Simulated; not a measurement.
# Run report: GeF2 (charge +1), molecular dynamics

GeF2, charge +1, multiplicity 2, computed with UKS PBE/def2-SVP.

The geometry comes from this level: PBE-D4/def2-TZVP. Figures and captions count atoms from 1; the log counts them from 0 in places.

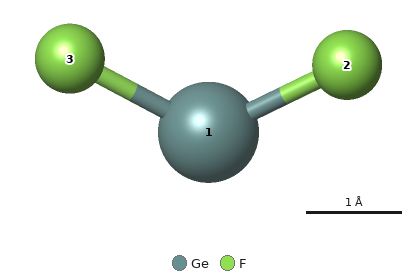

*The starting structure (ball-and-stick view, seen at a tilt; atoms are numbered from 1 in the order of the input). Sticks mark near contacts.*

Input file:
```yaml
crystal:
  periodic: [false, false, false]
  atoms:
    - {symbol: Ge, position_ang: [-0.484971, -0.334296, -0.011863]}
    - {symbol: F, position_ang: [1.070014, -1.035397, 0.062952]}
    - {symbol: F, position_ang: [-0.585043, 1.369693, -0.051098]}
basis:
  gaussian: {orbitals: def2-SVP}
total_charge: 1
magnetization: {spin_polarized: true, initial_magnetization: 1}
hamiltonian: {xc: {name: PBE}}
md: {timestep: 0.5 fs, n_steps: 15, ensemble: nvt_nose_hoover, temperature: 1500, initial_velocities: maxwell_boltzmann, seed: 840}
scf: {omitted_lower_state_checks: [starts]}
```

Run on 4 threads of Arm Neoverse V1, 23 GiB of memory available, shared host.

Run as:
```bash
dft run in.yaml --threads 4 --pin off --events-out ev --progress --plain --max-ram 3916MiB
```

What the program printed:
```
Functional definition: PBE
  name "PBE"
  cite "Perdew, Burke & Ernzerhof, Phys. Rev. Lett. 77, 3865 (1996) doi:10.1103/PhysRevLett.77.3865"
  parent pbe
  parameter kappa = 0.804
  parameter beta = 0.06672455060314922
  exchange = pbe_x(kappa = kappa, mu = beta*pi^2/3)
  correlation = pbe_c(beta = beta)
these checks for a lower state are left out or cut short: starts
647 factors; their error is unknown
mean field evaluation 1: about -61897.8006 eV, gradient 7.6e1 eV
mean field evaluation 2: about -61705.1501 eV, gradient 2.2e2 eV
mean field evaluation 4: about -61917.3939 eV, gradient 1.1e1 eV
mean field evaluation 8: about -61917.8175 eV, gradient 6.2e-2 eV
mean field evaluation 16: about -61917.8175 eV, gradient 1.2e-5 eV
mean field -61917.81748387 eV, -2275.4378231281 hartree, gradient 1.2e-5 eV, S^2 0.752032; 0 other end points of the search recorded, 0 dependent functions left out
the calculation of the forces begins
reference -61917.81750922 eV, -2275.4378240597 hartree; 25, 24 occupied and 35, 36 virtual orbitals, 647 factors
md step     0: t =     0.00 fs  T =  1500.0 K  F+E_penalty+E_count = -61917.81748387 eV  E_kin = 0.193890 eV  conserved = -61917.62359387 eV  (27 SCF iters)
these checks for a lower state are left out or cut short: starts, cluster_reference, orbital_swaps, neighbouring_geometries, increment
647 factors; their error is unknown
mean field -61917.81489841 eV, -2275.4377281143 hartree, gradient 1.8e-5 eV, S^2 0.752013; 0 other end points of the search recorded, 0 dependent functions left out
[... from here on the field's lines of each further geometry are left out, up to the last ...]
md step     1: t =     0.50 fs  T =  1480.0 K  F+E_penalty+E_count = -61917.81489841 eV  E_kin = 0.191306 eV  conserved = -61917.62359256 eV  (29 SCF iters)
md step     2: t =     1.00 fs  T =  1454.4 K  F+E_penalty+E_count = -61917.81159089 eV  E_kin = 0.188001 eV  conserved = -61917.62359043 eV  (29 SCF iters)
md step     3: t =     1.50 fs  T =  1423.6 K  F+E_penalty+E_count = -61917.80760132 eV  E_kin = 0.184015 eV  conserved = -61917.62358736 eV  (29 SCF iters)
md step     4: t =     2.00 fs  T =  1387.9 K  F+E_penalty+E_count = -61917.80298459 eV  E_kin = 0.179403 eV  conserved = -61917.62358334 eV  (29 SCF iters)
md step     5: t =     2.50 fs  T =  1347.9 K  F+E_penalty+E_count = -61917.79781033 eV  E_kin = 0.174235 eV  conserved = -61917.62357840 eV  (29 SCF iters)
md step     6: t =     3.00 fs  T =  1304.3 K  F+E_penalty+E_count = -61917.79216239 eV  E_kin = 0.168595 eV  conserved = -61917.62357259 eV  (29 SCF iters)
md step     7: t =     3.50 fs  T =  1257.8 K  F+E_penalty+E_count = -61917.78613775 eV  E_kin = 0.162580 eV  conserved = -61917.62356602 eV  (28 SCF iters)
md step     8: t =     4.00 fs  T =  1209.2 K  F+E_penalty+E_count = -61917.77984496 eV  E_kin = 0.156299 eV  conserved = -61917.62355882 eV  (28 SCF iters)
md step     9: t =     4.50 fs  T =  1159.4 K  F+E_penalty+E_count = -61917.77340206 eV  E_kin = 0.149870 eV  conserved = -61917.62355115 eV  (28 SCF iters)
md step    10: t =     5.00 fs  T =  1109.5 K  F+E_penalty+E_count = -61917.76693393 eV  E_kin = 0.143417 eV  conserved = -61917.62354320 eV  (29 SCF iters)
md step    11: t =     5.50 fs  T =  1060.4 K  F+E_penalty+E_count = -61917.76056930 eV  E_kin = 0.137069 eV  conserved = -61917.62353519 eV  (29 SCF iters)
md step    12: t =     6.00 fs  T =  1013.1 K  F+E_penalty+E_count = -61917.75443733 eV  E_kin = 0.130955 eV  conserved = -61917.62352735 eV  (28 SCF iters)
md step    13: t =     6.50 fs  T =   968.6 K  F+E_penalty+E_count = -61917.74866393 eV  E_kin = 0.125201 eV  conserved = -61917.62351993 eV  (29 SCF iters)
md step    14: t =     7.00 fs  T =   927.8 K  F+E_penalty+E_count = -61917.74336800 eV  E_kin = 0.119926 eV  conserved = -61917.62351317 eV  (29 SCF iters)
the calculation of the forces begins
reference -61917.73868325 eV, -2275.4349272588 hartree; 25, 24 occupied and 35, 36 virtual orbitals, 647 factors
these checks for a lower state are left out or cut short: starts
647 factors; their error is unknown
mean field -61917.73865769 eV, -2275.4349263193 hartree, gradient 1.5e-5 eV, S^2 0.751845; 0 other end points of the search recorded, 0 dependent functions left out
the calculation of the forces begins
reference -61917.73868325 eV, -2275.4349272588 hartree; 25, 24 occupied and 35, 36 virtual orbitals, 647 factors
md step    15: t =     7.50 fs  T =   891.5 K  F+E_penalty+E_count = -61917.73865769 eV  E_kin = 0.115237 eV  conserved = -61917.62350729 eV  (14 SCF iters)
```

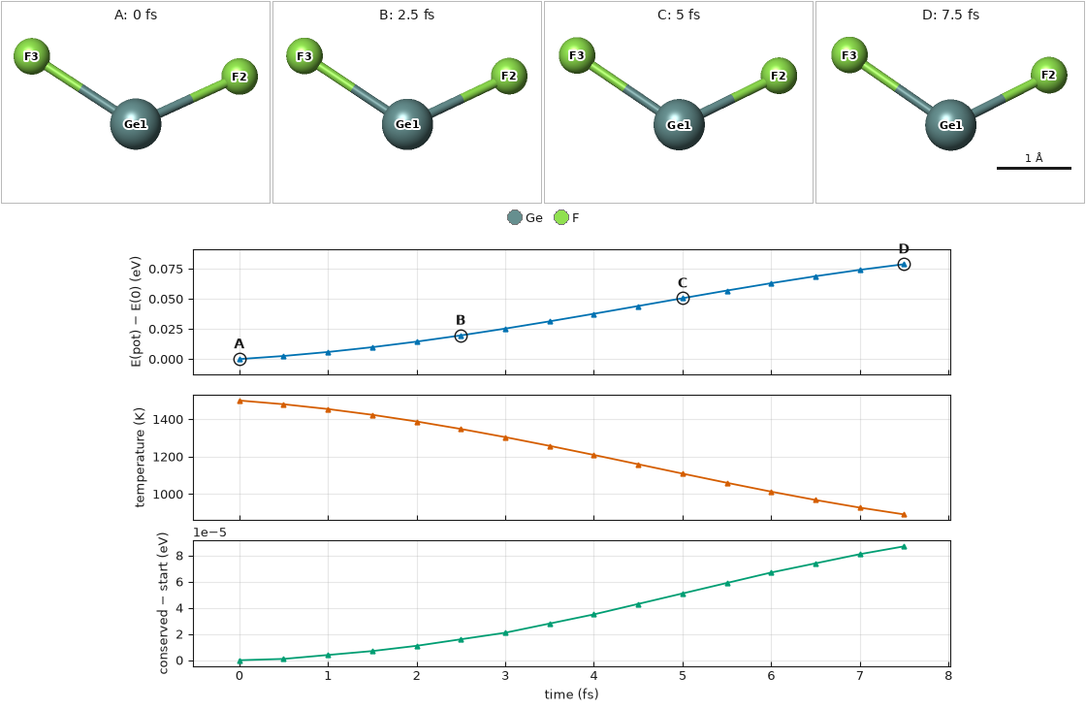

*Frames of the molecular dynamics (ball-and-stick, seen at a tilt) above the curves, on which the letters mark them.*

The trajectory kept here has 16 frames over 7.5 fs. The temperature starts at 1500 K, ranges from 892 to 1500 K and averages 1042 K over the second half. The potential energy ends 0.079 eV above its first value. The conserved quantity stays within 8.7e-05 eV. After an unweighted best fit of the last frame on the first, the root-mean-square displacement is 0.05 Å.

```
Total energy: -61917.73868325 eV, -2275.4349272588 hartree
Atom 0 at    -0.490245    -0.346623    -0.011812 Å, force    -1.879461     0.288298    -0.078826 eV/Å
Atom 1 at     1.040590    -0.968872     0.060431 Å, force     2.022065    -0.960154     0.098293 eV/Å
Atom 2 at    -0.535458     1.350295    -0.048774 Å, force    -0.142604     0.671856    -0.019467 eV/Å
Dipole moment:    -0.416618    -0.316273    -0.009585 e Å
Checks for a lower state left out: starts
```

Trajectory as extended XYZ (Å, eV, eV/Å), 16 frames, from step=0 to step=15:
```
3
Properties=species:S:1:pos:R:3:forces:R:3 step=0 time_fs=0.0 energy=-61917.81748 temperature=1500.0
Ge   -0.4850   -0.3343   -0.0119   -0.2894  -0.1995  -0.0071
F     1.0700   -1.0354    0.0630    0.3199  -0.1550   0.0156
F    -0.5850    1.3697   -0.0511   -0.0306   0.3544  -0.0085
3
Properties=species:S:1:pos:R:3:forces:R:3 step=1 time_fs=0.5 energy=-61917.81490 temperature=1480.0
Ge   -0.4851   -0.3351   -0.0119   -0.4127  -0.1702  -0.0125
F     1.0672   -1.0305    0.0627    0.4507  -0.2195   0.0220
F    -0.5817    1.3679   -0.0509   -0.0381   0.3896  -0.0096
3
Properties=species:S:1:pos:R:3:forces:R:3 step=2 time_fs=1.0 energy=-61917.81159 temperature=1454.4
Ge   -0.4853   -0.3359   -0.0118   -0.5378  -0.1391  -0.0180
F     1.0644   -1.0257    0.0625    0.5833  -0.2843   0.0285
F    -0.5783    1.3662   -0.0508   -0.0456   0.4234  -0.0106
3
Properties=species:S:1:pos:R:3:forces:R:3 step=3 time_fs=1.5 energy=-61917.80760 temperature=1423.6
Ge   -0.4854   -0.3368   -0.0118   -0.6639  -0.1065  -0.0235
F     1.0616   -1.0209    0.0623    0.7170  -0.3490   0.0350
F    -0.5750    1.3646   -0.0506   -0.0530   0.4555  -0.0115
3
Properties=species:S:1:pos:R:3:forces:R:3 step=4 time_fs=2.0 energy=-61917.80299 temperature=1387.9
Ge   -0.4856   -0.3376   -0.0118   -0.7903  -0.0725  -0.0291
F     1.0590   -1.0161    0.0621    0.8508  -0.4133   0.0416
F    -0.5716    1.3630   -0.0504   -0.0605   0.4858  -0.0124
3
Properties=species:S:1:pos:R:3:forces:R:3 step=5 time_fs=2.5 energy=-61917.79781 temperature=1347.9
Ge   -0.4858   -0.3384   -0.0118   -0.9159  -0.0375  -0.0347
F     1.0565   -1.0114    0.0619    0.9838  -0.4767   0.0480
F    -0.5683    1.3615   -0.0503   -0.0680   0.5142  -0.0133
3
Properties=species:S:1:pos:R:3:forces:R:3 step=6 time_fs=3.0 energy=-61917.79216 temperature=1304.3
Ge   -0.4861   -0.3393   -0.0118   -1.0396  -0.0018  -0.0403
F     1.0541   -1.0068    0.0617    1.1150  -0.5388   0.0544
F    -0.5649    1.3600   -0.0501   -0.0754   0.5406  -0.0141
3
Properties=species:S:1:pos:R:3:forces:R:3 step=7 time_fs=3.5 energy=-61917.78614 temperature=1257.8
Ge   -0.4863   -0.3401   -0.0118   -1.1604   0.0343  -0.0457
F     1.0518   -1.0022    0.0616    1.2433  -0.5991   0.0606
F    -0.5616    1.3586   -0.0500   -0.0829   0.5648  -0.0149
3
Properties=species:S:1:pos:R:3:forces:R:3 step=8 time_fs=4.0 energy=-61917.77984 temperature=1209.2
Ge   -0.4867   -0.3409   -0.0118   -1.2772   0.0703  -0.0510
F     1.0497   -0.9977    0.0614    1.3675  -0.6571   0.0666
F    -0.5583    1.3573   -0.0498   -0.0903   0.5868  -0.0157
3
Properties=species:S:1:pos:R:3:forces:R:3 step=9 time_fs=4.5 energy=-61917.77340 temperature=1159.4
Ge   -0.4870   -0.3418   -0.0118   -1.3886   0.1058  -0.0560
F     1.0478   -0.9933    0.0612    1.4864  -0.7123   0.0724
F    -0.5550    1.3561   -0.0497   -0.0978   0.6065  -0.0164
3
Properties=species:S:1:pos:R:3:forces:R:3 step=10 time_fs=5.0 energy=-61917.76693 temperature=1109.5
Ge   -0.4874   -0.3426   -0.0118   -1.4935   0.1405  -0.0608
F     1.0460   -0.9889    0.0611    1.5988  -0.7643   0.0778
F    -0.5517    1.3549   -0.0495   -0.1052   0.6237  -0.0170
3
Properties=species:S:1:pos:R:3:forces:R:3 step=11 time_fs=5.5 energy=-61917.76057 temperature=1060.4
Ge   -0.4879   -0.3434   -0.0118   -1.5907   0.1740  -0.0653
F     1.0445   -0.9847    0.0609    1.7034  -0.8125   0.0829
F    -0.5484    1.3538   -0.0493   -0.1127   0.6385  -0.0176
3
Properties=species:S:1:pos:R:3:forces:R:3 step=12 time_fs=6.0 energy=-61917.75444 temperature=1013.1
Ge   -0.4884   -0.3442   -0.0118   -1.6790   0.2058  -0.0693
F     1.0431   -0.9806    0.0608    1.7992  -0.8566   0.0875
F    -0.5452    1.3528   -0.0492   -0.1202   0.6508  -0.0182
3
Properties=species:S:1:pos:R:3:forces:R:3 step=13 time_fs=6.5 energy=-61917.74866 temperature=968.6
Ge   -0.4889   -0.3450   -0.0118   -1.7572   0.2357  -0.0730
F     1.0421   -0.9766    0.0606    1.8849  -0.8961   0.0916
F    -0.5419    1.3519   -0.0491   -0.1277   0.6604  -0.0187
3
Properties=species:S:1:pos:R:3:forces:R:3 step=14 time_fs=7.0 energy=-61917.74337 temperature=927.8
Ge   -0.4896   -0.3458   -0.0118   -1.8244   0.2633  -0.0762
F     1.0412   -0.9727    0.0605    1.9595  -0.9308   0.0953
F    -0.5387    1.3511   -0.0489   -0.1351   0.6675  -0.0191
3
Properties=species:S:1:pos:R:3:forces:R:3 step=15 time_fs=7.5 energy=-61917.73866 temperature=891.5
Ge   -0.4902   -0.3466   -0.0118   -1.8795   0.2883  -0.0788
F     1.0406   -0.9689    0.0604    2.0221  -0.9602   0.0983
F    -0.5355    1.3503   -0.0488   -0.1426   0.6719  -0.0195
```

Key numbers:

```tsv
quantity	value
outcome	finished
mean temperature over the second half	1042 K
trajectory	15 steps, 7.5 fs
ensemble	nvt_nose_hoover
temperature in the input	1500 K
time step	0.5 fs
potential energy (last step)	−61917.7387 eV
⟨S²⟩ (last step)	0.752
SCF solution under orbital rotations (last step)	stable
largest force (length of the vector) (last step)	2.241 eV/Å
wall time	8 s (CPU time 27 s)
peak memory	0.25 GiB
```

So short a trajectory is not equilibrated. The temperature stays far from the 1500 K of the thermostat over the second half: the run isn't equilibrated.
